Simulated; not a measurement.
# CH₇NSi₂: single points with varied inputs

How do the results and run time of CH₇NSi₂ respond when the settings are drawn wide?

Method: the settings change from run to run; program: unnamed code, Gaussian basis.

## 1. The relaxed structure

The geometry comes from an earlier relaxation with PBE0-D4 in a triple-zeta def2 set; it is a stationary point, not always the lowest conformer.

SMILES `NC1[SiH2][SiH2]1`, 11 atoms, charge 0, spin multiplicity 1.

Atoms are counted from 1 here; the program's logs count them from 0.

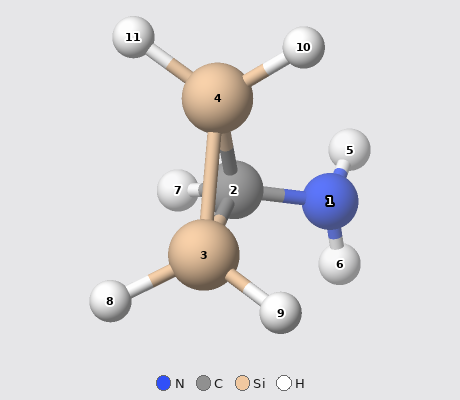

The structure; nitrogen blue, carbon grey, silicon light orange, hydrogen white; atoms are numbered from 1 in the order of the file.

## 2. PBE0-DH/aug-cc-pVDZ

This run has atoms shaken by 0.15 Å, a point charge of 2.00 e beside it.

The input, in.yaml:

```yaml
crystal:
  periodic: [false, false, false]
  atoms:
    - {symbol: N, position_ang: [-1.344861, 0.935175, -0.007080]}
    - {symbol: C, position_ang: [-0.064037, 0.522944, -0.092148]}
    - {symbol: Si, position_ang: [0.612533, -0.723146, 1.240605]}
    - {symbol: Si, position_ang: [0.733655, -0.884997, -0.818771]}
    - {symbol: H, position_ang: [-1.396366, 1.300935, -1.667858]}
    - {symbol: H, position_ang: [-1.770975, 1.384480, 0.483671]}
    - {symbol: H, position_ang: [0.930260, 1.352864, -0.253888]}
    - {symbol: H, position_ang: [1.789322, 0.029620, 2.013496]}
    - {symbol: H, position_ang: [-0.760890, -1.458684, 1.968413]}
    - {symbol: H, position_ang: [-0.172355, -1.668417, -1.821762]}
    - {symbol: H, position_ang: [1.947094, -1.001273, -1.285306]}
basis:
  gaussian: {orbitals: aug-cc-pVDZ, point_charges: [{charge: 2.00, position_ang: [5.920, 0.974, 0.403]}]}
hamiltonian: {xc: {name: PBE0-DH}}
```

Started as:

```bash
$ dft run in.yaml --threads 2 --pin off --events-out ev --progress --plain --max-ram 4352MiB
```

Log:

```text
Functional definition: PBE0-DH
  name "PBE0-DH"
  cite "Brémond & Adamo, J. Chem. Phys. 135, 024106 (2011) doi:10.1063/1.3604569"
  cite "Perdew, Burke & Ernzerhof, Phys. Rev. Lett. 77, 3865 (1996) doi:10.1103/PhysRevLett.77.3865"
  parameter a = 1/2
  parameter c = 1/8
  exchange = (1 - a)*pbe_x + a*exact_x
  correlation = (1 - c)*pbe_c + c*(mp2_os + mp2_ss)
1611 factors; integrals over basis functions are off by at most 8.9e-4 eV
mean field evaluation 1: about -18362.8311 eV, gradient 6.2e1 eV
mean field evaluation 2: about -18362.8646 eV, gradient 6.2e1 eV
mean field evaluation 4: about -18371.6008 eV, gradient 2.5e1 eV
mean field evaluation 8: about -18373.5048 eV, gradient 8.3e-1 eV
mean field evaluation 16: about -18373.5280 eV, gradient 3.8e-2 eV
mean field evaluation 32: about -18373.5281 eV, gradient 4.1e-6 eV
mean field -18373.52808769 eV, -675.2147031980 hartree, gradient 4.1e-6 eV, S^2 0.000000; 2 other end points of the search recorded, 0 dependent functions left out; unrestricted orbitals would lower it
12 core orbitals not correlated: weight in the atoms' cores, before any rotation towards them, 1.000 or more for the frozen orbitals, at most 0.000 for the correlated occupied ones
reference -18373.52813565 eV, -675.2147049603 hartree; 12, 12 occupied and 139, 139 virtual orbitals, 1611 factors
second order -19.98241028 eV of doubles, -0.00000000 eV of singles
Total energy: -18376.02593693 eV, -675.3064974645 hartree
```

Run time: 18 s. Hardware: 2 threads of Arm Neoverse V1, shared host; peak memory 0.53 GiB.

## 3. rPW86-PBE/aug-pcseg-2

Set apart from the defaults: a grid of angular degree 23, the search for lower states set to full.

The input, in.yaml:

```yaml
crystal:
  periodic: [false, false, false]
  atoms:
    - {symbol: N, position_ang: [-1.353111, 0.856232, -0.305266]}
    - {symbol: C, position_ang: [0.056485, 0.612669, -0.088523]}
    - {symbol: Si, position_ang: [0.453778, -0.638969, 1.304027]}
    - {symbol: Si, position_ang: [0.732644, -0.984273, -0.898568]}
    - {symbol: H, position_ang: [-1.531541, 1.239535, -1.224797]}
    - {symbol: H, position_ang: [-1.735248, 1.491699, 0.383539]}
    - {symbol: H, position_ang: [0.743052, 1.466751, -0.135548]}
    - {symbol: H, position_ang: [1.599945, -0.302910, 2.183381]}
    - {symbol: H, position_ang: [-0.721908, -1.163689, 2.034694]}
    - {symbol: H, position_ang: [-0.249138, -1.748781, -1.700490]}
    - {symbol: H, position_ang: [2.070242, -0.885363, -1.531748]}
basis:
  gaussian: {orbitals: aug-pcseg-2, final_grid: {core_spheres: 8, valence_spheres: 7, degree: 23}}
hamiltonian: {xc: {name: rPW86-PBE}}
scf: {lower_state_search: full}
```

The command is unchanged.

Log:

```text
Functional definition: rPW86-PBE
  name "rPW86-PBE"
  cite "Murray, Lee & Langreth, J. Chem. Theory Comput. 5, 2754 (2009) doi:10.1021/ct900365q"
  cite "Perdew, Burke & Ernzerhof, Phys. Rev. Lett. 77, 3865 (1996) doi:10.1103/PhysRevLett.77.3865"
  parent pbe
  exchange = rpw86_x
  correlation = pbe_c
1483 factors; their error is unknown
mean field evaluation 1: about -18402.0310 eV, gradient 8.6e1 eV
mean field evaluation 2: about -18266.4397 eV, gradient 2.0e2 eV
mean field evaluation 4: about -18418.3111 eV, gradient 1.6e1 eV
mean field evaluation 8: about -18419.0088 eV, gradient 9.2e-2 eV
mean field evaluation 16: about -18418.9720 eV, gradient 4.5e-5 eV
mean field evaluation 32: about -18377.4561 eV, gradient 4.9e1 eV
mean field -18418.97199840 eV, -676.8847361136 hartree, gradient 4.5e-5 eV, S^2 0.000000; 0 other end points of the search recorded, 0 dependent functions left out
reference -18418.97219164 eV, -676.8847432149 hartree; 24, 24 occupied and 329, 329 virtual orbitals, 1483 factors
Total energy: -18418.97219164 eV, -676.8847432149 hartree
```

Run time: 13 s. Hardware: 2 threads of Arm Neoverse V1, shared host; peak memory 0.74 GiB.

## 4. B3LYP/def2-SVP

Set apart from the defaults: multiplicity 3, restricted open-shell orbitals, atoms shaken by 0.03 Å, a point charge of -1.00 e beside it, D4 dispersion, the search for lower states set to light.

The input, in.yaml:

```yaml
crystal:
  periodic: [false, false, false]
  atoms:
    - {symbol: N, position_ang: [-1.394591, 0.838268, -0.348865]}
    - {symbol: C, position_ang: [0.080597, 0.573562, -0.072437]}
    - {symbol: Si, position_ang: [0.431876, -0.624206, 1.277641]}
    - {symbol: Si, position_ang: [0.728643, -0.956275, -0.901197]}
    - {symbol: H, position_ang: [-1.487754, 1.267219, -1.206247]}
    - {symbol: H, position_ang: [-1.733412, 1.518986, 0.381269]}
    - {symbol: H, position_ang: [0.737647, 1.436881, -0.077067]}
    - {symbol: H, position_ang: [1.560090, -0.336801, 2.159647]}
    - {symbol: H, position_ang: [-0.731467, -1.182955, 2.038415]}
    - {symbol: H, position_ang: [-0.267006, -1.806967, -1.752256]}
    - {symbol: H, position_ang: [2.071307, -0.854447, -1.574659]}
basis:
  gaussian: {orbitals: def2-SVP, point_charges: [{charge: -1.00, position_ang: [5.604, -0.290, -0.087]}]}
magnetization: {spin_polarized: false, initial_magnetization: 2}
hamiltonian: {xc: {name: B3LYP}, dispersion: d4}
scf: {lower_state_search: light}
output: {forces: true}
```

Same command.

Log:

```text
Functional definition: B3LYP
  name "B3LYP"
  cite "Stephens, Devlin, Chabalowski & Frisch, J. Phys. Chem. 98, 11623 (1994) doi:10.1021/j100096a001"
  cite "Becke, Phys. Rev. A 38, 3098 (1988) doi:10.1103/PhysRevA.38.3098"
  cite "Lee, Yang & Parr, Phys. Rev. B 37, 785 (1988) doi:10.1103/PhysRevB.37.785"
  cite "Vosko, Wilk & Nusair, Can. J. Phys. 58, 1200 (1980) doi:10.1139/p80-159"
  parameter a0 = 0.2
  parameter ax = 0.72
  parameter ac = 0.81
  exchange = (1 - a0 - ax)*slater_x + ax*b88_x + a0*exact_x
  correlation = (1 - ac)*vwn_rpa_c + ac*lyp_c
985 factors; integrals over basis functions are off by at most 1.3e-3 eV
mean field evaluation 1: about -18373.8219 eV, gradient 6.2e1 eV
mean field evaluation 2: about -18373.9441 eV, gradient 6.2e1 eV
mean field evaluation 4: about -18377.9499 eV, gradient 3.5e1 eV
mean field evaluation 8: about -18384.0030 eV, gradient 2.2e0 eV
mean field evaluation 16: about -18384.0373 eV, gradient 2.4e-1 eV
mean field evaluation 32: about -18384.0677 eV, gradient 1.7e-4 eV
mean field evaluation 64: about -18384.0449 eV, gradient 1.6e0 eV
mean field evaluation 96: about -18380.9853 eV, gradient 3.9e0 eV
mean field -18384.06768320 eV, -675.6020261889 hartree, gradient 2.3e-6 eV, S^2 2.000000; 7 other end points of the search recorded, 0 dependent functions left out
the calculation of the forces begins
reference -18384.06795906 eV, -675.6020363266 hartree; 25, 23 occupied and 74, 76 virtual orbitals, 985 factors
Total energy: -18384.47339639 eV, -675.6169358736 hartree
Atom 0 at    -1.394591     0.838268    -0.348865 Å, force     1.797846    -0.617932     4.010580 eV/Å
Atom 1 at     0.080597     0.573562    -0.072437 Å, force    -2.784578     0.118717    -0.369760 eV/Å
Atom 2 at     0.431876    -0.624206     1.277641 Å, force    -1.473497    -0.556587     4.758071 eV/Å
Atom 3 at     0.728643    -0.956275    -0.901197 Å, force     1.665384    -1.240613    -5.794991 eV/Å
Atom 4 at    -1.487754     1.267219    -1.206247 Å, force    -0.256801     1.251454    -2.780647 eV/Å
Atom 5 at    -1.733412     1.518986     0.381269 Å, force     0.261198    -0.915679    -0.893466 eV/Å
Atom 6 at     0.737647     1.436881    -0.077067 Å, force     0.641849     0.402640    -0.091688 eV/Å
Atom 7 at     1.560090    -0.336801     2.159647 Å, force     0.535034    -0.040469    -0.025521 eV/Å
Atom 8 at    -0.731467    -1.182955     2.038415 Å, force    -0.573983     0.677301     0.648318 eV/Å
Atom 9 at    -0.267006    -1.806967    -1.752256 Å, force     0.544952     0.497532     1.032664 eV/Å
Atom 10 at     2.071307    -0.854447    -1.574659 Å, force    -0.300986     0.400167    -0.506282 eV/Å
Dipole moment:     0.290266     0.466493    -0.050887 e Å
```

Wall time 17 s (2 threads of Arm Neoverse V1, shared host); peak memory 0.3 GiB.

Largest force 6.156 eV/Å, dipole 2.65 D.

## 5. B2GP-PLYP/6-31++G**

Set apart from the defaults: coordinates scaled by 1.25.

The input, in.yaml:

```yaml
crystal:
  periodic: [false, false, false]
  atoms:
    - {symbol: N, position_ang: [-1.691389, 1.070290, -0.381583]}
    - {symbol: C, position_ang: [0.070606, 0.765836, -0.110654]}
    - {symbol: Si, position_ang: [0.567222, -0.798712, 1.630034]}
    - {symbol: Si, position_ang: [0.915805, -1.230341, -1.123210]}
    - {symbol: H, position_ang: [-1.914426, 1.549418, -1.530997]}
    - {symbol: H, position_ang: [-2.169060, 1.864624, 0.479424]}
    - {symbol: H, position_ang: [0.928814, 1.833439, -0.169435]}
    - {symbol: H, position_ang: [1.999932, -0.378638, 2.729227]}
    - {symbol: H, position_ang: [-0.902385, -1.454612, 2.543367]}
    - {symbol: H, position_ang: [-0.311423, -2.185977, -2.125613]}
    - {symbol: H, position_ang: [2.587802, -1.106704, -1.914686]}
basis:
  gaussian: {orbitals: "6-31++G**"}
hamiltonian: {xc: {name: B2GP-PLYP}}
output: {forces: true}
```

Same command.

Log:

```text
Functional definition: B2GP-PLYP
  name "B2GP-PLYP"
  cite "Karton, Tarnopolsky, Lamère, Schatz & Martin, J. Phys. Chem. A 112, 12868 (2008) doi:10.1021/jp801805p"
  cite "Becke, Phys. Rev. A 38, 3098 (1988) doi:10.1103/PhysRevA.38.3098"
  cite "Lee, Yang & Parr, Phys. Rev. B 37, 785 (1988) doi:10.1103/PhysRevB.37.785"
  parameter a = 0.65
  parameter c = 0.36
  exchange = (1 - a)*b88_x + a*exact_x
  correlation = (1 - c)*lyp_c + c*(mp2_os + mp2_ss)
1129 factors; integrals over basis functions are off by at most 1.0e-3 eV
mean field evaluation 1: about -18359.4129 eV, gradient 4.3e1 eV
mean field evaluation 2: about -18359.4608 eV, gradient 4.3e1 eV
mean field evaluation 4: about -18364.6194 eV, gradient 3.3e0 eV
mean field evaluation 8: about -18364.6963 eV, gradient 7.3e-1 eV
mean field evaluation 16: about -18364.7002 eV, gradient 5.6e-4 eV
mean field -18364.70024967 eV, -674.8902861345 hartree, gradient 5.7e-6 eV, S^2 0.000000; 0 other end points of the search recorded, 0 dependent functions left out
12 core orbitals not correlated: weight in the atoms' cores, before any rotation towards them, 1.000 or more for the frozen orbitals, at most 0.000 for the correlated occupied ones
reference -18364.70046349 eV, -674.8902939921 hartree; 12, 12 occupied and 102, 102 virtual orbitals, 1129 factors
second order -18.45610536 eV of doubles, -0.00000000 eV of singles
the calculation of the forces begins
Total energy: -18371.34466142 eV, -675.1344637624 hartree
Atom 0 at    -1.691389     1.070290    -0.381583 Å, force     0.592144     2.826362    -0.367793 eV/Å
Atom 1 at     0.070606     0.765836    -0.110654 Å, force     0.258474     0.732175    -0.083071 eV/Å
Atom 2 at     0.567222    -0.798712     1.630034 Å, force    -0.518602     1.011286    -0.701461 eV/Å
Atom 3 at     0.915805    -1.230341    -1.123210 Å, force    -0.635062     1.156099     0.214604 eV/Å
Atom 4 at    -1.914426     1.549418    -1.530997 Å, force     1.341681    -1.408415     4.756065 eV/Å
Atom 5 at    -2.169060     1.864624     0.479424 Å, force     2.404185    -2.723823    -3.633802 eV/Å
Atom 6 at     0.928814     1.833439    -0.169435 Å, force    -2.883024    -3.291725     0.151521 eV/Å
Atom 7 at     1.999932    -0.378638     2.729227 Å, force    -2.484521    -0.731719    -1.776996 eV/Å
Atom 8 at    -0.902385    -1.454612     2.543367 Å, force     2.596801     1.095383    -1.490583 eV/Å
Atom 9 at    -0.311423    -2.185977    -2.125613 Å, force     2.196040     1.590663     1.676990 eV/Å
Atom 10 at     2.587802    -1.106704    -1.914686 Å, force    -2.868116    -0.256287     1.254526 eV/Å
Dipole moment:     0.141565     0.104675     0.001657 e Å
```

It took 12 s on 2 threads of Arm Neoverse V1, shared host; peak memory 0.32 GiB.

Largest force 5.138 eV/Å, dipole 0.85 D.

## 6. CAM-B3LYP/aug-cc-pVDZ

This run has the search for lower states set to off.

The input, in.yaml:

```yaml
crystal:
  periodic: [false, false, false]
  atoms:
    - {symbol: N, position_ang: [-1.353111, 0.856232, -0.305266]}
    - {symbol: C, position_ang: [0.056485, 0.612669, -0.088523]}
    - {symbol: Si, position_ang: [0.453778, -0.638969, 1.304027]}
    - {symbol: Si, position_ang: [0.732644, -0.984273, -0.898568]}
    - {symbol: H, position_ang: [-1.531541, 1.239535, -1.224797]}
    - {symbol: H, position_ang: [-1.735248, 1.491699, 0.383539]}
    - {symbol: H, position_ang: [0.743052, 1.466751, -0.135548]}
    - {symbol: H, position_ang: [1.599945, -0.302910, 2.183381]}
    - {symbol: H, position_ang: [-0.721908, -1.163689, 2.034694]}
    - {symbol: H, position_ang: [-0.249138, -1.748781, -1.700490]}
    - {symbol: H, position_ang: [2.070242, -0.885363, -1.531748]}
basis:
  gaussian: {orbitals: aug-cc-pVDZ}
hamiltonian: {xc: {name: CAM-B3LYP}}
scf: {lower_state_search: off}
output: {forces: true}
```

Same command.

Log:

```text
Functional definition: CAM-B3LYP
  name "CAM-B3LYP"
  cite "Yanai, Tew & Handy, Chem. Phys. Lett. 393, 51 (2004) doi:10.1016/j.cplett.2004.06.011"
  cite "Iikura, Tsuneda, Yanai & Hirao, J. Chem. Phys. 115, 3540 (2001) doi:10.1063/1.1383587"
  cite "Becke, Phys. Rev. A 38, 3098 (1988) doi:10.1103/PhysRevA.38.3098"
  cite "Lee, Yang & Parr, Phys. Rev. B 37, 785 (1988) doi:10.1103/PhysRevB.37.785"
  cite "Vosko, Wilk & Nusair, Can. J. Phys. 58, 1200 (1980) doi:10.1139/p80-159"
  parameter alpha = 0.19
  parameter beta = 0.46
  parameter omega = 0.33/bohr
  parameter ac = 0.81
  # Exact exchange under (alpha + beta erf(omega r))/r, Becke's under what is left of 1/r.
  exchange = (1 - alpha - beta)*b88_x + beta*b88_x_sr(omega) + alpha*exact_x + beta*exact_x_lr(omega)
  correlation = (1 - ac)*vwn5_c + ac*lyp_c
these checks for a lower state are left out or cut short: stability, starts, cluster_reference, orbital_swaps, neighbouring_geometries, increment
1611 factors; integrals over basis functions are off by at most 8.0e-4 eV
760 factors; integrals over basis functions are off by at most 7.6e-6 eV
mean field evaluation 1: about -18385.3316 eV, gradient 6.0e1 eV
mean field evaluation 2: about -18378.5352 eV, gradient 7.8e1 eV
mean field evaluation 4: about -18393.5493 eV, gradient 1.6e0 eV
mean field evaluation 8: about -18393.5675 eV, gradient 1.1e-1 eV
mean field evaluation 16: about -18393.5676 eV, gradient 2.3e-5 eV
mean field -18393.56755573 eV, -675.9511400653 hartree, gradient 5.4e-6 eV, S^2 0.000000; 0 other end points of the search recorded, 0 dependent functions left out
the calculation of the forces begins
reference -18393.56774463 eV, -675.9511470072 hartree; 24, 24 occupied and 139, 139 virtual orbitals, 1611 factors
Total energy: -18393.56774463 eV, -675.9511470072 hartree
Atom 0 at    -1.353111     0.856232    -0.305266 Å, force    -0.124184     0.015164    -0.017725 eV/Å
Atom 1 at     0.056485     0.612669    -0.088523 Å, force     0.153358    -0.008058     0.020523 eV/Å
Atom 2 at     0.453778    -0.638969     1.304027 Å, force     0.026620    -0.105261     0.250989 eV/Å
Atom 3 at     0.732644    -0.984273    -0.898568 Å, force     0.082922    -0.174973    -0.193992 eV/Å
Atom 4 at    -1.531541     1.239535    -1.224797 Å, force    -0.081922     0.059600    -0.124588 eV/Å
Atom 5 at    -1.735248     1.491699     0.383539 Å, force    -0.107550     0.091208     0.076826 eV/Å
Atom 6 at     0.743052     1.466751    -0.135548 Å, force     0.032086     0.155718    -0.020018 eV/Å
Atom 7 at     1.599945    -0.302910     2.183381 Å, force     0.046674     0.014212     0.030288 eV/Å
Atom 8 at    -0.721908    -1.163689     2.034694 Å, force    -0.043996    -0.022688     0.024966 eV/Å
Atom 9 at    -0.249138    -1.748781    -1.700490 Å, force    -0.037472    -0.031298    -0.026461 eV/Å
Atom 10 at     2.070242    -0.885363    -1.531748 Å, force     0.053466     0.006376    -0.020807 eV/Å
Dipole moment:     0.036390     0.272093    -0.037951 e Å
Checks for a lower state left out: stability, starts, cluster_reference, orbital_swaps, neighbouring_geometries, increment
```

Run time: 7 s. Hardware: 2 threads of Arm Neoverse V1, shared host; peak memory 0.51 GiB.

Largest force 0.274 eV/Å, dipole 1.33 D.

## 7. HSE06/x2c-TZVPPall

Options: multiplicity 3, atoms shaken by 0.15 Å.

The input, in.yaml:

```yaml
crystal:
  periodic: [false, false, false]
  atoms:
    - {symbol: N, position_ang: [-1.497574, 0.816090, -0.461525]}
    - {symbol: C, position_ang: [-0.064566, 0.732735, -0.243073]}
    - {symbol: Si, position_ang: [0.358599, -0.815339, 1.123628]}
    - {symbol: Si, position_ang: [0.747533, -1.062319, -0.779726]}
    - {symbol: H, position_ang: [-1.492943, 1.105389, -1.118009]}
    - {symbol: H, position_ang: [-1.790190, 1.451058, 0.244664]}
    - {symbol: H, position_ang: [0.963996, 1.425303, -0.299379]}
    - {symbol: H, position_ang: [1.413703, -0.381939, 2.109454]}
    - {symbol: H, position_ang: [-0.486907, -1.303680, 2.122331]}
    - {symbol: H, position_ang: [-0.298722, -1.868793, -1.555968]}
    - {symbol: H, position_ang: [2.034096, -1.076305, -1.585981]}
basis:
  gaussian: {orbitals: x2c-TZVPPall}
magnetization: {spin_polarized: true, initial_magnetization: 2}
hamiltonian: {xc: {name: HSE06}}
output: {forces: true}
```

The command is unchanged.

Log:

```text
Functional definition: HSE06
  name "HSE06"
  cite "Heyd, Scuseria & Ernzerhof, J. Chem. Phys. 118, 8207 (2003) doi:10.1063/1.1564060"
  cite "Krukau, Vydrov, Izmaylov & Scuseria, J. Chem. Phys. 125, 224106 (2006) doi:10.1063/1.2404663"
  cite "Heyd & Scuseria, J. Chem. Phys. 120, 7274 (2004) doi:10.1063/1.1668634"
  cite "Ernzerhof & Perdew, J. Chem. Phys. 109, 3313 (1998) doi:10.1063/1.476928"
  cite "Perdew, Burke & Ernzerhof, Phys. Rev. Lett. 77, 3865 (1996) doi:10.1103/PhysRevLett.77.3865"
  parent pbe
  parameter a = 0.25
  parameter omega = 0.11/bohr
  # The whole range is PBE's own exchange, as in plane waves. The composition of these papers is wPBEh.
  exchange = pbe_x - a*pbe_x_sr(omega) + a*exact_x_sr(omega)
  correlation = pbe_c
1352 factors; their error is unknown
121 factors; integrals over basis functions are off by at most 4.5e-7 eV
mean field evaluation 1: about -18401.1097 eV, gradient 4.6e1 eV
mean field evaluation 2: about -18377.3384 eV, gradient 7.6e1 eV
mean field evaluation 4: about -18409.4198 eV, gradient 8.7e0 eV
mean field evaluation 8: about -18409.8922 eV, gradient 2.9e-1 eV
mean field evaluation 16: about -18409.9253 eV, gradient 2.2e-2 eV
mean field evaluation 32: about -18409.9254 eV, gradient 2.3e-5 eV
mean field -18409.92536916 eV, -676.5522786210 hartree, gradient 1.7e-5 eV, S^2 2.010704; 6 other end points of the search recorded, 0 dependent functions left out
the calculation of the forces begins
reference -18409.92541374 eV, -676.5522802593 hartree; 25, 23 occupied and 219, 221 virtual orbitals, 1352 factors
Total energy: -18409.92541374 eV, -676.5522802593 hartree
Relativity: scalar
Atom 0 at    -1.497574     0.816090    -0.461525 Å, force     3.282651   -14.102033    33.862422 eV/Å
Atom 1 at    -0.064566     0.732735    -0.243073 Å, force     3.897306    -0.853087    -0.953212 eV/Å
Atom 2 at     0.358599    -0.815339     1.123628 Å, force     0.263706    -0.117189     4.433349 eV/Å
Atom 3 at     0.747533    -1.062319    -0.779726 Å, force    -0.120926    -1.472031    -4.312102 eV/Å
Atom 4 at    -1.492943     1.105389    -1.118009 Å, force    -1.470435    15.281527   -34.331403 eV/Å
Atom 5 at    -1.790190     1.451058     0.244664 Å, force    -1.057754     0.803845     0.381473 eV/Å
Atom 6 at     0.963996     1.425303    -0.299379 Å, force    -3.576218    -0.130751    -0.064708 eV/Å
Atom 7 at     1.413703    -0.381939     2.109454 Å, force     0.070519     1.006601    -0.371528 eV/Å
Atom 8 at    -0.486907    -1.303680     2.122331 Å, force    -1.653904    -1.310545     1.720244 eV/Å
Atom 9 at    -0.298722    -1.868793    -1.555968 Å, force     0.485425     0.423809    -0.144308 eV/Å
Atom 10 at     2.034096    -1.076305    -1.585981 Å, force    -0.120369     0.469852    -0.220228 eV/Å
Dipole moment:    -0.101950     0.560518    -0.192531 e Å
```

Run time: 41 s. Hardware: 2 threads of Arm Neoverse V1, shared host; peak memory 0.92 GiB.

Largest force 37.608 eV/Å, dipole 2.89 D, ⟨S²⟩ 2.011.

(Continued in part 2 of 2.)
